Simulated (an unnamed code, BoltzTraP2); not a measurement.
**TiO2: deformation potentials from strained cells**

Wanted: volume and shear deformation potentials of TiO2, with elastic constants from the same runs.

Main program and level: unnamed code; DFT PBEsol, scalar-relativistic, plane waves, PAW.

## (1) The structure

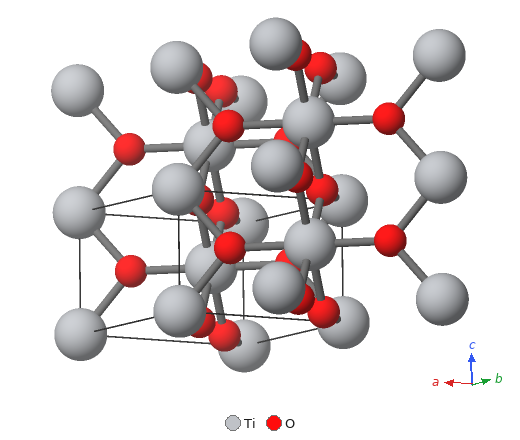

The starting structure, seen from a free direction (titanium light grey, oxygen red). 1×2×2 cells are drawn. Some periodic images of atoms are drawn too.

## (2) Run at the given cell

The cell keeps its given size, so that the results do not carry the functional's error in volume. The ions relax in it.

input.yaml reads:

```yaml
crystal:
  lattice:
    - [4.5922, 0.0, 0.0]
    - [0.0, 4.5922, 0.0]
    - [0.0, 0.0, 2.9574]
  atoms:
    - { symbol: Ti, position: [0.0, 0.0, 0.0] }
    - { symbol: Ti, position: [0.5, 0.5, 0.5] }
    - { symbol: O, position: [0.30496, 0.30496, 0.0] }
    - { symbol: O, position: [0.19504, 0.80496, 0.5] }
    - { symbol: O, position: [0.69504, 0.69504, 0.0] }
    - { symbol: O, position: [0.80496, 0.19504, 0.5] }
kpoints:
  mp_grid: { grid: [6, 6, 10] }
hamiltonian:
  xc: pbesol
scf:
  occupations: { method: gaussian, width: 0.02 }
output:
  forces: true
  stress: true
  eigenvalues: true
  populations: true
relax:
  adjacent_minimum: "off"
  f_tol: 0.001
  max_steps: 60
```

On the command line:

```bash
> dft run input.yaml --threads 4 --pin off --max-ram 16384MiB --backend cpu --events-out ev --progress --plain --runs-dir out
```

Numbers of over 12 decimals in the logs are rounded to 6 here.

What it wrote:

```text
[...]
- { symbol: O, position: [0.304718, 0.304718, 0.0] }
    - { symbol: O, position: [0.195282, 0.804718, 0.5] }
    - { symbol: O, position: [0.695282, 0.695282, 0.0] }
    - { symbol: O, position: [0.804718, 0.195282, 0.5] }
--- Löwdin populations: 6 sites ---
  site symbol       q [e]
     0     Ti     10.6574
     1     Ti     10.6574
     2      O      6.6299
     3      O      6.6299
     4      O      6.6299
     5      O      6.6299
  spilling = 0.003451 (of n_electrons = 48.000000)
[key lines of the parts left out:]
SCF converged after 4 iterations
Free energy (F): -7199.603375 eV
Fermi energy:    9.962122 eV
P = ⅓ Tr σ = -1.7801 GPa (-17.801 kbar)
```

It took 5.7 s on 4 threads of Arm Neoverse V1, shared host; peak memory 0.42 GiB.

No atom moved by 0.005 Å in the relaxation.

This step gave:

```yaml
free_energy: -7199.6034 eV
pressure: -1.780 GPa
energy_per_atom: -1199.9339 eV
volume_per_atom: 10.39 Å³
vbm_k: 0, 0, 0
cbm_k: 0, 0, 0
gap_on_the_ground_state_mesh: 1.854 eV
direct_gap_on_the_ground_state_mesh: 1.854 eV
```

## (3) Effective masses

The curvature is taken from levels at small steps around each extremum, in 13 directions and at two step lengths.

input.yaml reads:

```yaml
crystal:
  lattice:
    - [4.5922, 0.0, 0.0]
    - [0.0, 4.5922, 0.0]
    - [0.0, 0.0, 2.9574]
  atoms:
    - { symbol: Ti, position: [0.0, 0.0, 0.0] }
    - { symbol: Ti, position: [0.5, 0.5, 0.5] }
    - { symbol: O, position: [0.304718108, 0.304718108, 0.0] }
    - { symbol: O, position: [0.195281892, 0.804718108, 0.5] }
    - { symbol: O, position: [0.695281892, 0.695281892, 0.0] }
    - { symbol: O, position: [0.804718108, 0.195281892, 0.5] }
kpoints:
  mp_grid: { grid: [6, 6, 10] }
hamiltonian:
  xc: pbesol
scf:
  occupations: { method: gaussian, width: 0.01 }
  n_extra_bands: 12
output:
  eigenvalues: true
  eigenstates:
    kpoints:
      - [0.0, 0.0, 0.0]
      - [0.005846971, 0.0, 0.0]
      - [0.0, 0.005846971, 0.0]
      - [0.0, 0.0, 0.003765479]
      - [0.004134433, 0.004134433, 0.0]
      - [0.004134433, -0.004134433, 0.0]
      - [0.004134433, 0.0, 0.002662595]
      - [0.004134433, 0.0, -0.002662595]
      [... 204 more points cut here ...]
checkpoint:
  read: start.run
  write: ck
  compress: false
  write_wavefunctions: false
  write_every: 100000
```

What it wrote:

```text
Warning: checkpoint.read: basis.xc_grid differs: saved 2, current 1 (points along each axis for each point of the dense box; where the key is left out runs that use forces, runs that use the stress, dielectric runs by a finite field, finite-displacement phonons, runs of phonons.displacement_patterns under a GGA or a meta-GGA, phonons by method: dfpt, dielectric runs by the response, runs on support functions, runs on [...]
[...]
--- Band table (eV; the first three rows and the last of 60) ---
  k-point 0: bands = [... 20 lower, 8.3323, 8.5865, 8.5865, 9.0352, 10.8891, 11.1785, 11.4344, 11.5267, ... 8 higher]
  k-point 1: bands = [... 20 lower, 7.8993, 8.3793, 8.3793, 8.9869, 11.1495, 11.2813, 11.3645, 11.6612, ... 8 higher]
  k-point 2: bands = [... 20 lower, 7.0648, 7.8580, 7.8580, 8.7695, 11.2571, 11.4762, 11.6313, 11.9854, ... 8 higher]
  k-point 59: bands = [... 20 lower, 7.7331, 7.7331, 8.3592, 8.3592, 11.6239, 11.6239, 12.2459, 12.2459, ... 8 higher]
[key lines of the parts left out:]
SCF converged after 2 iterations
Free energy (F): -7199.603392 eV
Fermi energy:    9.962126 eV
```

Elapsed: 5.1 s, on 4 threads; peak memory 0.47 GiB; 19 s of CPU time.

This step gave:

```yaml
gap: 1.854 eV
least_direct_gap_at_the_extrema: 1.854 eV
```

Principal masses from central differences at 0.008 and 0.03 1/Å; none where several bands meet, where no mass tensor could be fitted or where the gap at the point is too small for a parabola. Band extrema:

```tsv
band	point	k1	k2	k3	valleys in the zone	degeneracy	E - E_VBM (eV)	direct gap there (eV)	m1 (m_e)	m2 (m_e)	m3 (m_e)	DOS mass of one valley (m_e)	conductivity mass (m_e)	non-parabolicity (1/eV)
conduction	Γ	0	0	0	1	1	1.854	1.854	0.549	1.14	1.14	0.891	0.837	-
conduction	R	0	-0.5	-0.5	2	2	1.885	2.934	-	-	-	-	-	-
conduction	M	-0.5	-0.5	0	1	2	1.894	2.962	-	-	-	-	-	-
valence	Γ	0	0	0	1	1	0	1.854	2.5	2.5	4.27	2.99	2.9	-
```

The refined gap is 1.854 eV, within a few meV of the value on the ground-state mesh.

## (4) Strained cell: uniform, +0.5 %

Uniform scaling of the cell gives the volume potentials and the stiffness against it.

The cell differs from the one that the last finished run ended in (a 4.592 → 4.615 Å, b 4.592 → 4.615 Å, c 2.957 → 2.972 Å).

input.yaml reads:

```yaml
crystal:
  lattice:
    - [4.615161, 0.0, 0.0]
    - [0.0, 4.615161, 0.0]
    - [0.0, 0.0, 2.972187]
  atoms:
    - { symbol: Ti, position: [0.0, 0.0, 0.0] }
    - { symbol: Ti, position: [0.5, 0.5, 0.5] }
    - { symbol: O, position: [0.304718108, 0.304718108, 0.0] }
    - { symbol: O, position: [0.195281892, 0.804718108, 0.5] }
    - { symbol: O, position: [0.695281892, 0.695281892, 0.0] }
    - { symbol: O, position: [0.804718108, 0.195281892, 0.5] }
kpoints:
  mp_grid: { grid: [6, 6, 8] }
hamiltonian:
  xc: pbesol
scf:
  occupations: { method: gaussian, width: 0.01 }
  n_extra_bands: 9
output:
  forces: true
  stress: true
  eigenvalues: true
  eigenstates:
    kpoints:
      - [0.0, 0.0, 0.0]
      - [0.0, 0.5, 0.5]
      - [0.5, 0.0, 0.5]
      - [0.5, 0.5, 0.0]
      - [0.0, 0.0, 0.0]
  write_potential: true
  volumetric_format: npy
relax:
  adjacent_minimum: "off"
  f_tol: 0.002
  max_steps: 30
```

What it wrote:

```text
[...]
Crystal: 6 atoms, lattice volume = 63.307 Å³
Basis set: ecut = 420 eV, 1217 PW (Γ), exchange–correlation on 64×64×40 points (8 copies of the dense FFT grid, shifted against one another)
Bands: 33, of which v1, the nominal top of the filled ones, is band 24 counted from 1 (23 counted from 0)
Symmetry: 16 space group operations
[...]
--- Relaxed structure (4 steps of the walk, 4 accepted, 0 SCFs on fresh bases) ---
  F+E_penalty+E_count = -7199.58325774 eV   max|allowed force component| = 3.110e-4 eV/Å
  atoms:
    - { symbol: Ti, position: [0, 0, 0] }
    - { symbol: Ti, position: [0.500000, 0.500000, 0.5] }
    - { symbol: O, position: [0.305298, 0.305298, 0] }
    - { symbol: O, position: [0.194702, 0.805298, 0.5] }
    - { symbol: O, position: [0.694702, 0.694702, 0] }
    - { symbol: O, position: [0.805298, 0.194702, 0.5] }
[key lines of the parts left out:]
SCF converged after 4 iterations
Free energy (F): -7199.583258 eV
Fermi energy:    9.726119 eV
P = ⅓ Tr σ = -5.0457 GPa (-50.457 kbar)
```

Wall time 5.8 s (4 threads); peak memory 0.42 GiB.

Hardly anything moved in the relaxation; the energy changed by under 0.2 meV an atom.

From the run's Fermi level; bands 1 to 24 are filled. Levels at the listed points:

```tsv
k1	k2	k3	band 22 (eV)	band 23 (eV)	band 24 (eV)	band 25 (eV)	band 26 (eV)	band 27 (eV)
0	0	0	-1.355	-1.355	-0.9199	0.9199	1.214	1.456
0	0.5	0.5	-2.959	-1.94	-1.94	0.945	0.945	2.212
0.5	0	0.5	-2.959	-1.94	-1.94	0.945	0.945	2.212
0.5	0.5	0	-2.221	-1.965	-1.965	0.961	0.961	1.556
0	0	0	-1.355	-1.355	-0.9199	0.9199	1.214	1.456
```

The pressure is -5.05 GPa.

## (5) Strained cell: uniform, -0.5 %

The same strain reversed: the difference of the two runs gives the linear term.

The cell differs from the one that the last finished run ended in (a 4.615 → 4.569 Å, b 4.615 → 4.569 Å, c 2.972 → 2.943 Å).

Changes to input.yaml since step 4:

```diff
@@ -2,5 +2,5 @@
   lattice:
-    - [4.615161, 0.0, 0.0]
-    - [0.0, 4.615161, 0.0]
-    - [0.0, 0.0, 2.972187]
+    - [4.569239, 0.0, 0.0]
+    - [0.0, 4.569239, 0.0]
+    - [0.0, 0.0, 2.942613]
   atoms:
```

What it wrote:

```text
[...]
Crystal: 6 atoms, lattice volume = 61.436 Å³
Basis set: ecut = 420 eV, 1177 PW (Γ), exchange–correlation on 64×64×40 points (8 copies of the dense FFT grid, shifted against one another)
Bands: 33, of which v1, the nominal top of the filled ones, is band 24 counted from 1 (23 counted from 0)
Symmetry: 16 space group operations
[...]
--- Relaxed structure (4 steps of the walk, 4 accepted, 0 SCFs on fresh bases) ---
  F+E_penalty+E_count = -7199.60366911 eV   max|allowed force component| = 1.446e-4 eV/Å
  atoms:
    - { symbol: Ti, position: [0, 0, 0.0] }
    - { symbol: Ti, position: [0.5, 0.5, 0.500000] }
    - { symbol: O, position: [0.304177, 0.304177, 0.0] }
    - { symbol: O, position: [0.195823, 0.804177, 0.500000] }
    - { symbol: O, position: [0.695823, 0.695823, 0.0] }
    - { symbol: O, position: [0.804177, 0.195823, 0.500000] }
[key lines of the parts left out:]
SCF converged after 4 iterations
Free energy (F): -7199.603669 eV
Fermi energy:    10.202346 eV
P = ⅓ Tr σ = 1.7437 GPa (17.437 kbar)
```

It took 5.7 s on 4 threads; peak memory 0.41 GiB.

Hardly anything moved in the relaxation; the energy changed by under 0.2 meV an atom.

From the run's Fermi level; bands 1 to 24 are filled. Levels at the listed points:

```tsv
k1	k2	k3	band 22 (eV)	band 23 (eV)	band 24 (eV)	band 25 (eV)	band 26 (eV)	band 27 (eV)
0	0	0	-1.396	-1.396	-0.9345	0.9345	1.221	1.49
0	0.5	0.5	-3.038	-2.013	-2.013	0.9715	0.9715	2.326
0.5	0	0.5	-3.038	-2.013	-2.013	0.9715	0.9715	2.326
0.5	0.5	0	-2.262	-2.025	-2.025	0.9736	0.9736	1.619
0	0	0	-1.396	-1.396	-0.9345	0.9345	1.221	1.49
```

The pressure is 1.74 GPa.

## (6) Strained cell: along x, +0.5 %

A stretch along x gives the potentials and stresses for that axis.

The cell differs from the one that the last finished run ended in (a 4.569 → 4.615 Å, b 4.569 → 4.592 Å, c 2.943 → 2.957 Å).

Changes to input.yaml since step 5:

```diff
@@ -2,5 +2,5 @@
   lattice:
-    - [4.569239, 0.0, 0.0]
-    - [0.0, 4.569239, 0.0]
-    - [0.0, 0.0, 2.942613]
+    - [4.615161, 0.0, 0.0]
+    - [0.0, 4.5922, 0.0]
+    - [0.0, 0.0, 2.9574]
   atoms:
```

What it wrote:

```text
[...]
Crystal: 6 atoms, lattice volume = 62.678 Å³
Basis set: ecut = 420 eV, 1217 PW (Γ), exchange–correlation on 64×64×40 points (8 copies of the dense FFT grid, shifted against one another)
Bands: 33, of which v1, the nominal top of the filled ones, is band 24 counted from 1 (23 counted from 0)
Symmetry: 8 space group operations
[...]
--- Relaxed structure (3 steps of the walk, 3 accepted, 0 SCFs on fresh bases) ---
  F+E_penalty+E_count = -7199.60000153 eV   max|allowed force component| = 6.480e-5 eV/Å
  atoms:
    - { symbol: Ti, position: [0, 0.0, 0.0] }
    - { symbol: Ti, position: [0.5, 0.5, 0.5] }
    - { symbol: O, position: [0.305868, 0.303930, 0.0] }
    - { symbol: O, position: [0.194132, 0.803930, 0.5] }
    - { symbol: O, position: [0.694132, 0.696070, 0.0] }
    - { symbol: O, position: [0.805868, 0.196070, 0.5] }
[key lines of the parts left out:]
SCF converged after 6 iterations
Free energy (F): -7199.600002 eV
Fermi energy:    9.876426 eV
P = ⅓ Tr σ = -2.7949 GPa (-27.949 kbar)
```

Elapsed: 7.5 s, on 4 threads; peak memory 0.45 GiB; 27 s of CPU time.

Step by step:

```tsv
step	energy less that of the first step (eV)	largest force component (eV/Å)
1	0.0000	0.0225
2	-0.0001	0.0141
3	-0.0002	0.0001
```

The run keeps the 8 symmetry operations that it works with, so distortions that break them were not tested.

The relaxed structure:

```cif
data_structure
_symmetry_space_group_name_H-M 'P 1'
_symmetry_Int_Tables_number 1
_cell_length_a 4.6152
_cell_length_b 4.5922
_cell_length_c 2.9574
_cell_angle_alpha 90.000
_cell_angle_beta 90.000
_cell_angle_gamma 90.000
_cell_volume 62.68
loop_
_atom_site_label
_atom_site_type_symbol
_atom_site_fract_x
_atom_site_fract_y
_atom_site_fract_z
_atom_site_occupancy
Ti1 Ti 0.00000 0.00000 0.00000 1
Ti2 Ti 0.50000 0.50000 0.50000 1
O3 O 0.30587 0.30393 0.00000 1
O4 O 0.19413 0.80393 0.50000 1
O5 O 0.69413 0.69607 0.00000 1
O6 O 0.80587 0.19607 0.50000 1
```

From the run's Fermi level; bands 1 to 24 are filled. Levels at the listed points:

```tsv
k1	k2	k3	band 22 (eV)	band 23 (eV)	band 24 (eV)	band 25 (eV)	band 26 (eV)	band 27 (eV)
0	0	0	-1.377	-1.36	-0.9271	0.9271	1.214	1.48
0	0.5	0.5	-2.986	-1.944	-1.944	0.9639	0.9639	2.272
0.5	0	0.5	-2.983	-1.98	-1.98	0.9518	0.9518	2.272
0.5	0.5	0	-2.221	-1.986	-1.986	0.9653	0.9653	1.588
0	0	0	-1.377	-1.36	-0.9271	0.9271	1.214	1.48
```

From the first step to the last the energy fell by 0.000 eV, and the largest move was 0.006 Å (O6 and 3 other atoms alike).

## (7) Strained cell: along x, -0.5 %

The opposite sign, so that central differences cancel the even orders.

The cell differs from the one that the last finished run ended in (a 4.615 → 4.569 Å).

Changes to input.yaml since step 6:

```diff
@@ -2,3 +2,3 @@
   lattice:
-    - [4.615161, 0.0, 0.0]
+    - [4.569239, 0.0, 0.0]
     - [0.0, 4.5922, 0.0]
```

What it wrote:

```text
[...]
Crystal: 6 atoms, lattice volume = 62.055 Å³
Basis set: ecut = 420 eV, 1205 PW (Γ), exchange–correlation on 64×64×40 points (8 copies of the dense FFT grid, shifted against one another)
Bands: 33, of which v1, the nominal top of the filled ones, is band 24 counted from 1 (23 counted from 0)
Symmetry: 8 space group operations
[...]
--- Relaxed structure (3 steps of the walk, 3 accepted, 0 SCFs on fresh bases) ---
  F+E_penalty+E_count = -7199.60414825 eV   max|allowed force component| = 8.514e-5 eV/Å
  atoms:
    - { symbol: Ti, position: [0, 0, 0.0] }
    - { symbol: Ti, position: [0.5, 0.5, 0.500000] }
    - { symbol: O, position: [0.303446, 0.305637, 0.0] }
    - { symbol: O, position: [0.196554, 0.805637, 0.500000] }
    - { symbol: O, position: [0.696554, 0.694363, 0.0] }
    - { symbol: O, position: [0.803446, 0.194363, 0.500000] }
[key lines of the parts left out:]
SCF converged after 6 iterations
Free energy (F): -7199.604148 eV
Fermi energy:    10.047977 eV
P = ⅓ Tr σ = -0.7382 GPa (-7.382 kbar)
```

Elapsed: 6.8 s, on 4 threads; peak memory 0.45 GiB; 26 s of CPU time.

Relaxation path:

```tsv
step	energy less that of the first step (eV)	largest force component (eV/Å)
1	0.0000	0.0219
2	-0.0001	0.0138
3	-0.0002	0.0001
```

Forces are held to the 8 operations that the run works with; a distortion that breaks them can't arise in this run.

The relaxed structure:

```xyz
6
Lattice="4.5692 0.0000 0.0000 0.0000 4.5922 0.0000 0.0000 0.0000 2.9574" Properties=species:S:1:pos:R:3 pbc="T T T"
Ti    0.0000    0.0000    0.0000
Ti    2.2846    2.2961    1.4787
O     1.3865    1.4035    0.0000
O     0.8981    3.6996    1.4787
O     3.1827    3.1887    0.0000
O     3.6711    0.8926    1.4787
```

From the run's Fermi level; bands 1 to 24 are filled. Levels at the listed points:

```tsv
k1	k2	k3	band 22 (eV)	band 23 (eV)	band 24 (eV)	band 25 (eV)	band 26 (eV)	band 27 (eV)
0	0	0	-1.39	-1.373	-0.9282	0.9282	1.22	1.466
0	0.5	0.5	-3.008	-2.008	-2.008	0.9525	0.9525	2.265
0.5	0	0.5	-3.014	-1.971	-1.971	0.9659	0.9659	2.265
0.5	0.5	0	-2.261	-2.003	-2.003	0.9694	0.9694	1.587
0	0	0	-1.39	-1.373	-0.9282	0.9282	1.22	1.466
```

## (8) Strained cell: along z, +0.5 %

A stretch along z gives the potentials and stresses for that axis.

The cell differs from the one that the last finished run ended in (a 4.569 → 4.592 Å, c 2.957 → 2.972 Å).

Changes to input.yaml since step 7:

```diff
@@ -2,5 +2,5 @@
   lattice:
-    - [4.569239, 0.0, 0.0]
+    - [4.5922, 0.0, 0.0]
     - [0.0, 4.5922, 0.0]
-    - [0.0, 0.0, 2.9574]
+    - [0.0, 0.0, 2.972187]
   atoms:
```

What it wrote:

```text
[...]
Crystal: 6 atoms, lattice volume = 62.678 Å³
Basis set: ecut = 420 eV, 1217 PW (Γ), exchange–correlation on 64×64×40 points (8 copies of the dense FFT grid, shifted against one another)
Bands: 33, of which v1, the nominal top of the filled ones, is band 24 counted from 1 (23 counted from 0)
Symmetry: 16 space group operations
[...]
--- Relaxed structure (4 steps of the walk, 4 accepted, 0 SCFs on fresh bases) ---
  F+E_penalty+E_count = -7199.59492924 eV   max|allowed force component| = 9.514e-5 eV/Å
  atoms:
    - { symbol: Ti, position: [0, 0, 0.0] }
    - { symbol: Ti, position: [0.5, 0.5, 0.5] }
    - { symbol: O, position: [0.304914, 0.304914, 0.0] }
    - { symbol: O, position: [0.195086, 0.804914, 0.5] }
    - { symbol: O, position: [0.695086, 0.695086, 0.0] }
    - { symbol: O, position: [0.804914, 0.195086, 0.5] }
[key lines of the parts left out:]
SCF converged after 3 iterations
Free energy (F): -7199.594929 eV
Fermi energy:    9.895651 eV
P = ⅓ Tr σ = -3.0971 GPa (-30.971 kbar)
```

Run time: 5.5 s. Hardware: 4 threads; peak memory 0.42 GiB.

(Continued in part 2 of 2.)

[Launcher and loader lines and one remark on files are left out of these logs.]

[Logs are printed without paths, hosts, clocks, repeated set-up lines and the standing remarks that a program may print on its own settings, such as how far it seeks lower states.]

[Hosts, paths, dates, database ids (printed as entryN), source tags and the programs' standing remarks are cut or masked in the printed files.]
